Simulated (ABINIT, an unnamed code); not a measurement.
# Mo (Im-3m): electron-phonon coupling, part 4 of 7

Wanted: the coupling constant λ of Mo (Im-3m) at ambient pressure.

ABINIT 10.8.3; DFT PBE, scalar-relativistic, plane waves, PseudoDojo norm-conserving pseudopotentials.

So far. Step 4 (Ground state): The cell stands at -0.57 GPa: the relaxation ran with a smoothed and higher cutoff, and the difference is a stress of the finite basis. Step 7 (Dispersion): All branches are real along the path. The relaxed cell has a = 3.161 Å (conventional setting).

### Step 8. Sums over the zone

Sums over the zone need many more wavevectors than were solved, so the interpolation is sampled on a dense mesh.

anaddb.abi

```
ddb_filepath "all_DDB"
output_file "anaddb.abo"
outdata_prefix "anaddb"
ifcflag 1
ngqpt 6 6 6
nqshft 1
q1shft 0.0 0.0 0.0
asr 1
chneut 0
dipdip 0
dipquad 0
quadquad 0
prtdos 2
ng2qpt 20 20 20
dosdeltae 4.5563e-06
ntemper 11
temperinc 100.0
tempermin 0.0
```

On the command line:

```console
> OMP_NUM_THREADS=1 anaddb anaddb.abi > anaddb.log
```

Numbers of over 12 decimals in the logs are rounded to 6 here.

anaddb.abo, the main output file:

```text
-outvars_anaddb: echo values of input variables ----------------------

 Flags :
     ifcflag         1
 Miscellaneous information :
         asr         1
      chneut         0
 Interatomic Force Constants Inputs :
      dipdip         0
     dipquad         0
    quadquad         0
      ifcana         0
      ifcout         0
 Description of grid 1 :
        brav         1
       ngqpt         6         6         6
      nqshft         1
      q1shft
                     0.00000000E+00  0.00000000E+00  0.00000000E+00
 Phonon DOS information :
   dosdeltae  4.55630000E-06
    dossmear  4.55633525E-06
 Description of grid 2 (Fourier interp. or BZ sampling):
      ng2qpt        20        20        20
      ngrids         4
      q2shft         0.00000000E+00  0.00000000E+00  0.00000000E+00

================================================================================

 read the DDB information and perform some checks

  ==== Info on the Cryst% object ====
 Real(R)+Recip(G) space primitive vectors, cartesian coordinates (Bohr,Bohr^-1):
 R(1)= -2.9870503  2.9870503  2.9870503  G(1)=  0.0000000  0.1673892  0.1673892
 R(2)=  2.9870503 -2.9870503  2.9870503  G(2)=  0.1673892  0.0000000  0.1673892
 R(3)=  2.9870503  2.9870503 -2.9870503  G(3)=  0.1673892  0.1673892  0.0000000
 Unit cell volume ucvol=  1.0660746E+02 bohr^3
 Angles (23,13,12)=  1.09471221E+02  1.09471221E+02  1.09471221E+02 degrees
 Time-reversal symmetry is present
 Reduced atomic positions [iatom, xred, symbol]:
    1)    0.0000000  0.0000000  0.0000000  Mo

 DDB file with 16 blocks has been read.

================================================================================

 Calculation of the interatomic forces

       Homogeneous q point set in the B.Z.
 Grid q points  :      216
 greater than 80, so only write 20 of them
  1)   0.00000000E+00  0.00000000E+00  0.00000000E+00
  2)   1.66666667E-01  0.00000000E+00  0.00000000E+00
  3)   3.33333333E-01  0.00000000E+00  0.00000000E+00
  4)   5.00000000E-01  0.00000000E+00  0.00000000E+00
  5)  -3.33333333E-01  0.00000000E+00  0.00000000E+00
  6)  -1.66666667E-01  0.00000000E+00  0.00000000E+00
  7)   0.00000000E+00  1.66666667E-01  0.00000000E+00
  8)   1.66666667E-01  1.66666667E-01  0.00000000E+00
  9)   3.33333333E-01  1.66666667E-01  0.00000000E+00
 10)   5.00000000E-01  1.66666667E-01  0.00000000E+00
 11)  -3.33333333E-01  1.66666667E-01  0.00000000E+00
 12)  -1.66666667E-01  1.66666667E-01  0.00000000E+00
 13)   0.00000000E+00  3.33333333E-01  0.00000000E+00
 14)   1.66666667E-01  3.33333333E-01  0.00000000E+00
 15)   3.33333333E-01  3.33333333E-01  0.00000000E+00
 16)   5.00000000E-01  3.33333333E-01  0.00000000E+00
 17)  -3.33333333E-01  3.33333333E-01  0.00000000E+00
 18)  -1.66666667E-01  3.33333333E-01  0.00000000E+00
 19)   0.00000000E+00  5.00000000E-01  0.00000000E+00
 20)   1.66666667E-01  5.00000000E-01  0.00000000E+00

 The interatomic forces have been obtained

================================================================================

 Calculation of phonon density of states

 Average speed of sound partial sums:     0.1856038248E-02 (at units)
-                                   =           4.0604 [km/s]

 Debye frequency from partial sums:     0.1525719571E-02 (Ha)
-                                 =     0.1003875253E+02 (THz)
-Debye temperature from partial sums:     0.4817841352E+03 (K)

 Average speed of sound:     0.1416054469E-02 (at units)
-                      =           3.0979 [km/s]

 Debye frequency from DOS:     0.1164039598E-02 (Ha)
-                        =     0.7659012628E+01 (THz)
-Debye temperature from DOS:     0.3675746330E+03 (K)

-
```

Read from the output:

| Property | Result |
| --- | --- |
| share of modes beyond 3i cm⁻¹ on the dense interpolated mesh | 0 |
| zero-point energy per atom | 35.65 meV |
| heat capacity at 300 K | 23.19 J/(mol atoms K) |
| vibrational entropy at 300 K | 28.73 J/(mol atoms K) |

The phonon density of states has structure finer than the step of the table below, so its rows give means over 20 cm⁻¹, whole bins alone (the curve runs from -30 to 292 cm⁻¹). Peaks (cm⁻¹: height): 198.0: 0.0376, 230.0: 0.0293.

Tetrahedra. The phonon density of states by wavenumber; means over each step:

| wavenumber (cm⁻¹) | phonon density of states (1/cm⁻¹/cell) |
| --- | --- |
| -20 | 0 |
| 0 | 4.5e-6 |
| 20 | 1.5e-4 |
| 40 | 5.8e-4 |
| 60 | 0.00113 |
| 80 | 0.00190 |
| 100 | 0.00303 |
| 120 | 0.00488 |
| 140 | 0.00877 |
| 160 | 0.0199 |
| 180 | 0.0253 |
| 200 | 0.0315 |
| 220 | 0.0197 |
| 240 | 0.0267 |
| 260 | 0.00667 |
| 280 | 0 |

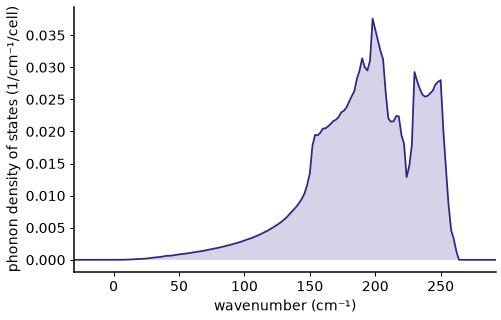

Phonon density of states against wavenumber.

Harmonic thermodynamic functions per atom, summed over the density of states scaled to three modes an atom; melting is ignored. Thermodynamic functions:

| T (K) | F_vib (meV/atom) | S (J/mol-atom/K) | C_V (J/mol-atom/K) |
| --- | --- | --- | --- |
| 0 | 35.65 | 0 | 0 |
| 50 | 35.49 | 1.249 | 3.903 |
| 100 | 33.43 | 7.203 | 13.78 |
| 200 | 19.2 | 19.67 | 21.23 |
| 300 | -6.13 | 28.73 | 23.19 |
| 400 | -39.57 | 35.51 | 23.94 |
| 500 | -79.27 | 40.9 | 24.29 |
| 600 | -124 | 45.35 | 24.49 |
| 700 | -173 | 49.13 | 24.61 |
| 800 | -225.7 | 52.42 | 24.69 |
| 900 | -281.6 | 55.33 | 24.74 |
| 1000 | -340.3 | 57.94 | 24.78 |

At 300 K the heat capacity has reached 93 % of the Dulong-Petit value.

### Step 9. Levels on a dense mesh

The coupling is a sum over pairs of states at the Fermi level and needs a much denser mesh than the density does.

nscf.abi

```
# bands on a dense mesh
iscf -2
getden_filepath "gso_DEN"
tolwfr 1.0d-16
nbdbuf 2
prtwf 1

# basis, mesh and filling
ecut 36.0
ngkpt 24 24 24
nshiftk 1
shiftk 0.0 0.0 0.0
istwfk *1
occopt 7
tsmear 0.01
nband 13
nstep 100
diemac 1000000.0
prtebands 0
prtgsr 0

# cell and atoms
acell 5.173722897 5.173722897 5.173722897
rprim 
    -0.5773502692 0.5773502692 0.5773502692
    0.5773502692 -0.5773502692 0.5773502692
    0.5773502692 0.5773502692 -0.5773502692
ntypat 1
znucl 42
natom 1
typat 1
xred 
    0.0 0.0 0.0
pp_dirpath "./pseudo"
pseudos "Mo.upf"
```

On the command line:

```console
> OMP_NUM_THREADS=1 mpirun -n 16 abinit nscf.abi > nscf.log
```

nscf.abo, the main output file:

```text
[banners, grids, parts of the stress and lines that vanish by symmetry left out]
- input  file    -> nscf.abi
- output file    -> nscf.abo
- root for input  files -> nscfi
[...]
Symmetries : space group Im -3 m (#229); Bravais cI (body-center cubic)
[...]
mpw =        1144          nfft =       27000          nkpt =         413
[...]
== DATASET  1 ==================================================================
[...]
cutoff_energies: {ecut:  36.0, pawecutdg:  -1.0, }
[...]
-outvars: echo values of variables after computation
            acell      5.1737228970E+00  5.1737228970E+00  5.1737228970E+00 Bohr
================================================================================
```

(Continued in part 5 of 7.)

[Host names and launcher messages were left out of these logs when they were recorded.]

[Logs are printed without paths, hosts, clocks, repeated set-up lines and the standing remarks that a program may print on its own settings, such as how far it seeks lower states.]

[Hosts, paths, dates, database ids (printed as entryN), source tags and the programs' standing remarks are cut or masked in the printed files.]
